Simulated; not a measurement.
# The substitutional impurity Y_Sc in MgSc2S4 (Fd-3m) at charge +1, part 2 of 2

Aim: the structure, spin and electronic states of Y_Sc in MgSc2S4 (Fd-3m) with charge +1. The model is a cell of 56 host atoms with 1 Sc taken out and 1 Y put in.

Plane-wave PAW DFT, PBEsol and LDA; relaxation and single points of a defect supercell at fixed charge in a uniform background.

So far: The structure; Relaxation, PBEsol.

**3. Single point**

Level of this step: plane-wave PAW DFT, PBEsol; single point of a charged defect supercell on the structure relaxed with PBEsol.

The relaxed structure is kept and the sampling changed to a 2×2×2 shifted mesh. This run also reports how far each state near the gap is spread, and the spin density at the nuclei.

The sampling is now a 2×2×2 shifted mesh.

qp1_M1.point/input.yaml

```yaml
crystal:
  checkpoint: "../qp1_M1.relax.run"
  host: checkpoint
total_charge: 1
basis:
  ecutwfc: 420
  xc_grid: 2
hamiltonian:
  xc: pbesol
kpoints:
  mp_grid: { grid: [2, 2, 2], shift: [0.5, 0.5, 0.5] }
magnetization:
  spin_polarized: true
  initial_magnetization: 1
  spin_locking: { lock_magnetization: hard }
scf:
  occupations: { method: fermi_dirac, width: 0.01 }
  max_iter: 80
output:
  forces: true
  eigenvalues: true
  charged_corrections:
    epsilon: 6.61
    static_epsilon: 15.67
    defect_position: [0.625, 0.375, 0.375]
  eigenstates: { localisation: true }
  populations: true
  efg: {}
  band_densities: [{ bands: [v1, v1] }, { bands: [c1, c1] }]
  write_density: true
  write_potential: true
  volumetric_format: npy
checkpoint:
  read: "../qp1_M1.relax.run"
  write: "../qp1_M1.point.run"
  compress: false
  write_wavefunctions: false
  write_every: 100000
```

Command:

```sh
dft run input.yaml --threads 4 --pin off --max-ram 7536MiB --backend cpu --events-out ev --progress --plain --runs-dir out
```

Numbers of over 12 decimals in the logs are rounded to 6 here.

Output:

```text
[...]
crystal.checkpoint: the structure is that of <dir>, a `relax` run, at its step 4: its result, under pbesol at a charge of 1 e; 56 atoms read, 0 with a starting moment; crystal.structure_sha256 for this input is
Y: output.efg is read without spin–orbit coupling, which moves field gradients at and beside such atoms by some per cent and up to a factor of two; PAW files take it under magnetization.noncollinear and magnetization.spin_orbit
[...]
Crystal: 56 atoms, lattice volume = 1184.527 Å³
Basis set: ecut = 420 eV, 23031 PW (Γ), exchange–correlation on 144×144×144 points (8 copies of the dense FFT grid, shifted against one another)
Bands: 280, of which v1, the nominal top of the filled ones, is band 224 counted from 1 (223 counted from 0)
Symmetry: 1 space group operations
[...]
k-points: 4 of 8 (time reversal used)
[...]
Stability of the state it starts from, as read at its close in the collinear treatment: not read negative (Ritz values of 1 − χ₀K, real part plus size of imaginary part, from 1.0 to 1.2, by its mixing steps under no symmetry); [...]
Starting moments: Σ|m| = 1 μB on 56 of 56 sites; this step starts from the density that it was given
[...]
iter 1 solved again at ethr=4.23e-6 eV; its pass at ethr=3.10e-3 eV (dr2=1.89e-2 eV) is discarded
SCF iter   1: F=—  HF=-79186.983376 eV  |F-HF|=—  |Δ(HF+E_count)|=         —  Δρ=1.08e-3 (↑3.31e-4 ↓1.08e-3)  dr2=1.89e-2  dr2_m=3.56e-3  M=1.000 μB ∫|m|=1.062 μB  β_m=0.30  ethr=4.23e-6  ⟨swp⟩=5.8  Hψ=13887  notcnv=0
[...]
spin=Collinear: Kerker preconditioning applied to the charge; magnetization (m = ρ↑ − ρ↓) channel mixes plain (no charge-response kernel on spin).
SCF iter   2: F=—  HF=-79186.982867 eV  |F-HF|=—  |Δ(HF+E_count)|=   5.09e-4  Δρ=7.99e-4 (↑2.56e-4 ↓7.99e-4)  dr2=1.11e-2  dr2_m=2.02e-3  M=1.000 μB ∫|m|=1.061 μB  β_m=0.65  ethr=4.23e-6  ⟨swp⟩=1.0  Hψ=2240  notcnv=0
[...]
SCF iter   9: F=-79186.982817 eV  HF=-79186.982817 eV  |F-HF|=1.35e-8  |Δ(HF+E_count)|=   3.43e-9  Δρ=4.09e-7 (↑3.90e-7 ↓4.09e-7)  dr2=2.58e-8  dr2_m=3.42e-11  M=1.000 μB ∫|m|=1.060 μB  ethr=2.24e-11  ⟨swp⟩=7.8  Hψ=12291  notcnv=0
SCF 1 converged in 9 iterations: F = -79186.982817 eV  dr2 = 2.58e-8
[...]
SCF converged after 9 iterations
[...]
Magnetization: 1.0000 μB (224.0000 up, 223.0000 down)
Absolute magnetization: 1.0612 μB (∫|ρ↑−ρ↓|, with the PAW one-centre terms)
[...]
Per-site moments (μB) at R_I (Å): [(0.000579603, 1.002292), (0.000503969, 1.002759), (0.000515843, 1.002235), [... 53 left out ...]
Free energy (F): -79186.982817 eV
[...]
Internal energy: -79186.970723 eV  (E = F + TS)
E sigma→0 (E₀):  -79186.976770 eV
Entropy (-TS):   -0.012094 eV (-0.216 meV/atom)
Fermi energy:    5.869100 (↑ 6.856120, ↓ 5.869100) eV
[...]
--- Forces (eV/Å), atoms counted from 1 ---
  atom   1  Mg    -0.01774486    -0.00294408    -0.00213584
  atom   2  Mg    -0.01932083    -0.00657845    -0.00437996
  [... 8 atoms left out ...]
  atom  11  Sc    -0.00106689    -0.00096593    -0.00096048
  [... 3 atoms left out ...]
  atom  15  Sc     0.01444516     0.00280042     0.00461519
  [... 3 atoms left out ...]
  atom  19  Sc     0.01667972     0.00068506     0.00264498
  [... 3 atoms left out ...]
  atom  23  Y      0.00053849     0.00118375     0.00129107
  [... 7 atoms left out ...]
  atom  31  S     -0.00742479     0.00554861     0.00652203
  [... 8 atoms left out ...]
  atom  40  S     -0.00437575    -0.00040958     0.01838817
  atom  41  S      0.00774476    -0.00681567    -0.00737307
  [... 5 atoms left out ...]
  atom  47  S      0.00219636    -0.01478361    -0.00178883
  [... 3 atoms left out ...]
  atom  51  S      0.00456229     0.00113010    -0.01895921
  [... 3 atoms left out ...]
  atom  55  S     -0.00317465     0.01730322     0.00004036
  [... 1 atom left out ...]
  max |Σ_I F_I| component: 3.17e-6 eV/Å
--- PAW observables at the nuclei: V_zz in 10²¹ V/m², potentials from the cell's mean, atoms counted from 1 ---
  [... 20 lines on atoms farther from the defect left out ...]
  atom  11  Sc V_zz =    -0.441696   η = 0.4428   by run symmetry: allowed
            electrostatic potential = -2365.897232 V   contact ρ = 48427.269552 e/Å³   contact ρ_s (e/Å³): all electrons -0.014885, valence -0.016020
  [... 6 lines on atoms farther from the defect left out ...]
  atom  15  Sc V_zz =    -0.464542   η = 0.4212   by run symmetry: allowed
[...]
atom  19  Sc V_zz =    -0.461978   η = 0.4275   by run symmetry: allowed
[...]
atom  23  Y  V_zz =    -0.946043   η = 0.0958   by run symmetry: allowed
[...]
atom  31  S  V_zz =    +1.855343   η = 0.5466   by run symmetry: allowed
[...]
atom  40  S  V_zz =    +1.872671   η = 0.5672   by run symmetry: allowed
[...]
atom  41  S  V_zz =    +1.855742   η = 0.5417   by run symmetry: allowed
[...]
atom  47  S  V_zz =    +1.878298   η = 0.5622   by run symmetry: allowed
[...]
atom  51  S  V_zz =    +1.873213   η = 0.5727   by run symmetry: allowed
[...]
atom  55  S  V_zz =    +1.880924   η = 0.5704   by run symmetry: allowed
[...]
--- Charged-cell corrections in eV (Makov–Payne, q = +1.000 e, ε = 6.610 of the electrons, 15.670 with the ions) ---
[...]
E_corr1          = +0.292086  (monopole, q²α_M/2εL)
  F Makov-Payne    = n/a  (the rows are of the electrons' constant alone; dft place-levels tells what screens the charge)
[...]
--- Band table (eV; the first three rows and the last of 8) ---
[...]
[... further k-points left out ...]
--- Löwdin populations: 56 sites ---
  site symbol       q [e]    m [muB]
     0     Mg      8.5538    -0.0007
     1     Mg      8.5519    -0.0008
  [... 8 atoms left out ...]
    10     Sc     10.1720    -0.0032
  [... 3 atoms left out ...]
    14     Sc     10.1739    -0.0034
  [... 3 atoms left out ...]
    18     Sc     10.1737    -0.0034
  [... 3 atoms left out ...]
    22      Y     10.3648    -0.0018
  [... 7 atoms left out ...]
    30      S      6.6543     0.0354
  [... 8 atoms left out ...]
    39      S      6.6550     0.0339
    40      S      6.6543     0.0354
  [... 5 atoms left out ...]
    46      S      6.6549     0.0337
  [... 3 atoms left out ...]
    50      S      6.6551     0.0338
  [... 3 atoms left out ...]
    54      S      6.6549     0.0339
  [... 1 atom left out ...]
  spilling = 0.004781 (of n_electrons = 447.000000)
--- Band densities, each state counted as filled ---
  window                                       electrons  max residual (eV)  cut levels
  bands: [v1, v1]                    1.000000 + 1.000000             1.2e-8           2
  bands: [c1, c1]                    1.000000 + 1.000000             9.9e-5           0
```

Elapsed: 3.8 min, on 4 threads of Arm Neoverse V1, shared host; peak memory 6.2 GiB.

The column dr2 measures how far the density is from self-consistency, as an energy; F and HF (Harris–Foulkes) agree once it is small.

Under PBEsol at a 2×2×2 shifted mesh the largest force component on this structure is 0.03 eV/Å.

States next to the filling edge at the first k-point, on the run's own zero (eigenstates.tsv). The participation number counts the atoms that a state is spread over, of 56; bands count from 0.

```tsv
spin	band	energy (eV)	occupation	participation	largest share on	share
down	217	5.305	1.00	27.4	S40	0.05
down	218	5.322	1.00	24.5	S52	0.08
down	219	5.559	1.00	31.8	S29	0.04
down	220	5.587	1.00	31.1	S29	0.06
down	221	5.588	1.00	29.1	S31	0.07
down	222	5.861	0.69	36.9	S31	0.04
down	223	5.881	0.22	36.1	S31	0.04
down	224	7.867	0.00	37.8	Sc10	0.04
down	225	7.991	0.00	29.2	Sc24	0.06
down	226	8.001	0.00	29.0	Sc14	0.06
down	227	8.169	0.00	28.6	Sc19	0.06
up	218	5.297	1.00	25.0	S52	0.08
up	219	5.534	1.00	32.6	S29	0.05
up	220	5.556	1.00	31.0	S51	0.05
up	221	5.556	1.00	30.9	S47	0.05
up	222	5.835	1.00	36.9	S31	0.04
up	223	5.847	1.00	36.2	S31	0.04
up	224	7.863	0.00	37.9	Sc10	0.04
up	225	7.987	0.00	29.2	Sc24	0.06
up	226	7.996	0.00	29.0	Sc14	0.06
up	227	8.165	0.00	28.7	Sc19	0.06
up	228	8.169	0.00	31.0	Sc21	0.06
```

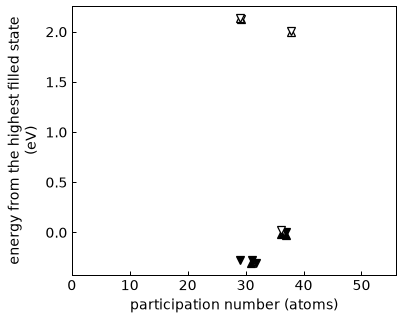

States next to the filling edge at the first k-point: energy against spread. Filled marks are occupied, open marks empty; triangles up and down are the spins.

Löwdin populations of the atoms near the centre, and their excess over far atoms of the same element, which can also hold differences between inequivalent host sites (the log counts sites from 0):

```tsv
atom	distance from the centre (Å)	electrons	excess
Y23	0.01	10.365	-
S47	2.68	6.655	-0.019
S31	2.68	6.654	-0.020
S40	2.68	6.655	-0.019
S51	2.69	6.655	-0.019
S55	2.69	6.655	-0.019
S41	2.69	6.654	-0.020
Sc15	3.78	10.174	0.002
```

The atoms' spheres hold 0.72 of the 1 μB, none over 0.03 μB.

Isotropic hyperfine couplings from the contact spin densities (Fermi contact term with core polarisation, no dipolar part), the largest:

```tsv
atom	isotope	distance from the centre (Å)	contact spin density (e/Å³)	A (MHz)
Sc22	45Sc	7.48	-0.0169	-2.7
Sc21	45Sc	7.47	-0.0169	-2.7
Sc24	45Sc	7.48	-0.0164	-2.7
Sc9	45Sc	6.48	-0.0155	-2.5
Sc10	45Sc	6.47	-0.0154	-2.5
Sc16	45Sc	6.48	-0.0154	-2.5
Sc20	45Sc	6.47	-0.0153	-2.5
Sc17	45Sc	6.48	-0.0153	-2.5
Sc14	45Sc	6.48	-0.0153	-2.5
Sc19	45Sc	3.79	-0.0152	-2.5
```

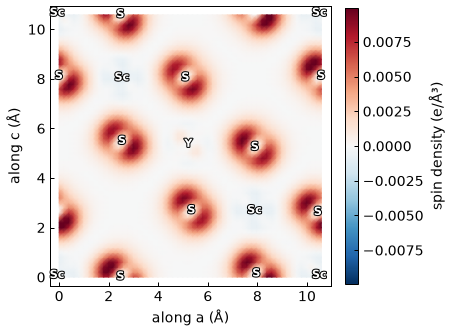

Spin density in the ac plane at fractional y = 0.375, through the centre, with atoms of Sc and Y and S within 0.45 Å of it.

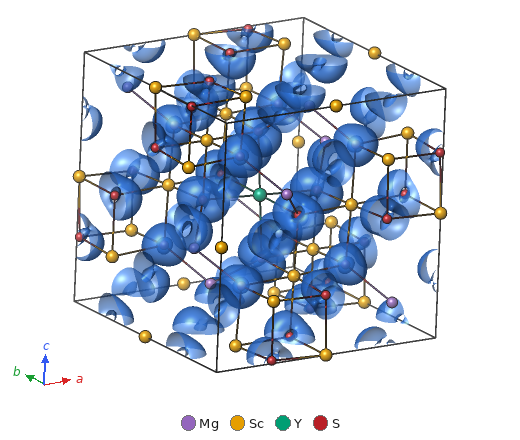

Surface of spin density = 0.0035 e/Å³, which holds about 50 % of the integral of its size. Bonds to atoms that aren't drawn are left out.

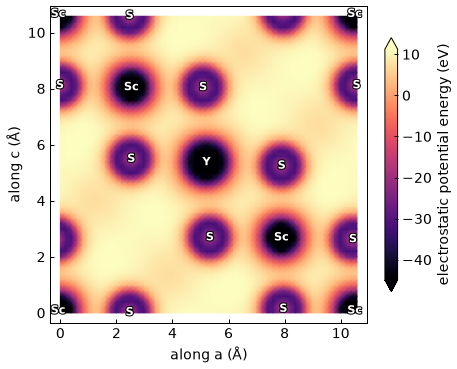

Electrostatic potential energy in the ac plane at fractional y = 0.375, through the centre, with atoms of Sc and Y and S within 0.45 Å of it. With pseudopotentials it is smooth inside the atoms' cores, unlike the true potential.

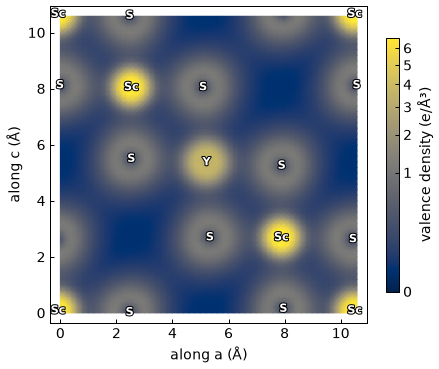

Valence density in the ac plane at fractional y = 0.375, through the centre, with atoms of Sc and Y and S within 0.45 Å of it. It is the smooth field of the valence electrons, not physical close to the nuclei. The colour scale is stretched toward low values.

**4. Levels and charges at this geometry, LDA**

LDA on the same structure is run to see how far the result rests on the functional, though not on the errors that semilocal functionals share; the sampling changes too, to one point at (¼, ¼, ¼), so differences hold both changes. This run also reports how far each state near the gap is spread, and the spin density at the nuclei.

The sampling is now one point at (¼, ¼, ¼).

qp1_M1.lda/input.yaml

```yaml
crystal:
  checkpoint: "../qp1_M1.relax.run"
  host: checkpoint
total_charge: 1
basis:
  ecutwfc: 420
  xc_grid: 2
hamiltonian:
  xc: lda
kpoints:
  mp_grid: { grid: [1, 1, 1], shift: [0.25, 0.25, 0.25] }
magnetization:
  spin_polarized: true
  initial_magnetization: 1
  spin_locking: { lock_magnetization: hard }
scf:
  occupations: { method: fermi_dirac, width: 0.01 }
  max_iter: 80
output:
  forces: true
  eigenvalues: true
  charged_corrections:
    epsilon: 6.61
    static_epsilon: 15.67
    defect_position: [0.625, 0.375, 0.375]
  eigenstates: { localisation: true }
  populations: true
  efg: {}
checkpoint:
  write: "../qp1_M1.lda.run"
  compress: false
  write_wavefunctions: false
  write_every: 100000
```

Output:

```text
[...]
Crystal: 56 atoms, lattice volume = 1184.527 Å³
Basis set: ecut = 420 eV, 23031 PW (Γ), exchange–correlation on 144×144×144 points (8 copies of the dense FFT grid, shifted against one another)
Bands: 280, of which v1, the nominal top of the filled ones, is band 224 counted from 1 (223 counted from 0)
Symmetry: 1 space group operations
[...]
k-points: 1
[...]
Starting moments: Σ|m| = 1 μB on 56 of 56 sites
[...]
SCF iter   1: F=—  HF=-78209.367283 eV  |F-HF|=—  |Δ(HF+E_count)|=         —  Δρ=2.09e-2 (↑2.02e-2 ↓2.09e-2)  dr2=5.00e1  dr2_m=1.01e-2  M=1.000 μB ∫|m|=1.009 μB  β_m=0.30  ethr=3.10e-3  ⟨swp⟩=5.0  Hψ=1774  notcnv=0  defer=22
[...]
atom  55  S  V_zz =    +1.977188   η = 0.6518   by run symmetry: allowed
[...]
E_corr1          = +0.292086  (monopole, q²α_M/2εL)
[...]
--- Band table (eV) ---
[...]
--- Löwdin populations: 56 sites ---
  site symbol       q [e]    m [muB]
     0     Mg      8.5649    -0.0006
     1     Mg      8.5630    -0.0007
[...]
10     Sc     10.2043     0.0014
[...]
14     Sc     10.1952    -0.0039
[...]
18     Sc     10.1950    -0.0039
[...]
22      Y     10.3765    -0.0017
[...]
30      S      6.6366     0.0486
  [... 8 atoms left out ...]
    39      S      6.6424     0.0290
    40      S      6.6366     0.0484
  [... 5 atoms left out ...]
    46      S      6.6423     0.0288
  [... 3 atoms left out ...]
    50      S      6.6425     0.0289
  [... 3 atoms left out ...]
    54      S      6.6424     0.0289
  [... 1 atom left out ...]
  spilling = 0.004817 (of n_electrons = 447.000000)
[key lines of the parts left out:]
SCF converged after 13 iterations
Magnetization: 1.0000 μB (224.0000 up, 223.0000 down)
Free energy (F): -78228.046116 eV
Fermi energy:    5.718818 (↑ 6.656348, ↓ 5.717136) eV
```

It took 79 s on 4 threads; peak memory 3.3 GiB.

Under LDA at one point at (¼, ¼, ¼) the largest force component on this structure is 0.06 eV/Å.

The atoms' spheres hold 0.71 of the 1 μB, none over 0.04 μB.

Isotropic hyperfine couplings from the contact spin densities (Fermi contact term with core polarisation, no dipolar part), the largest:

```tsv
atom	isotope	distance from the centre (Å)	contact spin density (e/Å³)	A (MHz)
Sc22	45Sc	7.48	-0.0175	-2.8
Sc21	45Sc	7.47	-0.0175	-2.8
Sc24	45Sc	7.48	-0.0161	-2.6
Sc16	45Sc	6.48	-0.0152	-2.4
Sc20	45Sc	6.47	-0.0152	-2.4
```

From the caveats of place-levels on the PBEsol run of this state at a 2×2×2 shifted mesh, each cut to its opening words:

- charge +1 (1 μB): it parts from the run at its places by a charge that spreads by about 5.1 Å along one vector (1.8 Å or more is wide), by its potential at epsilon 6.61, taken [...]
- charge +1 (1 μB): a band-filling correction moves a carrier to the host's band edge, which changes its energy by -0.180 eV

**5. Summary of results**

```yaml
charge: +1
total_moment: 1.00 μB, locked in the input
energy_gained_in_the_first_finished_relaxation_of_this_state_as_set_up: 0.74 eV, from the randomly displaced start
largest_displacement_from_the_ideal_sites_pbesol: 0.13 Å
neighbours_of_y23_pbesol: S 2.68, S 2.68, S 2.68, S 2.68, S 2.69, S 2.69 Å
move_of_y23_off_its_site: 0.00 Å
states_at_the_filling_edge_pbesol_2x2x2_shifted_mesh: filled in part
states_at_the_filling_edge_lda_one_point_at: filled in part
```

**Reading.** At charge +1 the cell relaxes by 0.74 eV from its start (a figure that depends in part on that start) in its first finished relaxation; after the last one (PBEsol) atoms stand up to 0.13 Å from the ideal sites. place-levels (PBEsol) holds charge +1 at 1 μB, and puts (+1/0) at 0.00 eV (with band filling) above the valence top, with a gap of 1.46 eV. The energy fell by 0.741 eV from the randomly displaced start; against the sites as typed, S41 ends farthest off, by 0.13 Å, once the mean shift is taken out. Against a neutral run at the same places, place-levels reads the difference in charge as wide (5.11 Å where it is widest against the cell, wide from 1.83 Å); the carrier so read can be that of either run. Under PBEsol at a 2×2×2 shifted mesh, some levels at the filling edge are filled in part, under a smearing of 0.01 eV. Under PBEsol at a 2×2×2 shifted mesh, the place-levels run that reads this state adds a band-filling term of -0.18 eV, which it does where it finds carriers beyond a band edge of the host. Under PBEsol the spin or a carrier reads as spread out; as far as it is, those hyperfine couplings shrink as the cell grows and aren't those of a centre alone. Under LDA at one point at (¼, ¼, ¼), some levels at the filling edge are filled in part, under a smearing of 0.01 eV. Under LDA at one point at (¼, ¼, ¼), the place-levels run that reads this state adds a band-filling term of -0.18 eV, which it does where it finds carriers beyond a band edge of the host. Limits (PBEsol results): PBEsol makes the gap too small and tends to spread out bound carriers.

[Logs are printed without paths, hosts, clocks, repeated set-up lines and the standing remarks that a program may print on its own settings, such as how far it seeks lower states.]

[Hosts, paths, dates, database ids (printed as entryN), source tags and the programs' standing remarks are cut or masked in the printed files.]

[A defect's name tells the site on which it was built; relaxed atoms can leave that site.]

[For some hosts the program warned that the k-mesh of the response run may be too coarse for force constants and the static dielectric constant; such warnings are not shown here.]
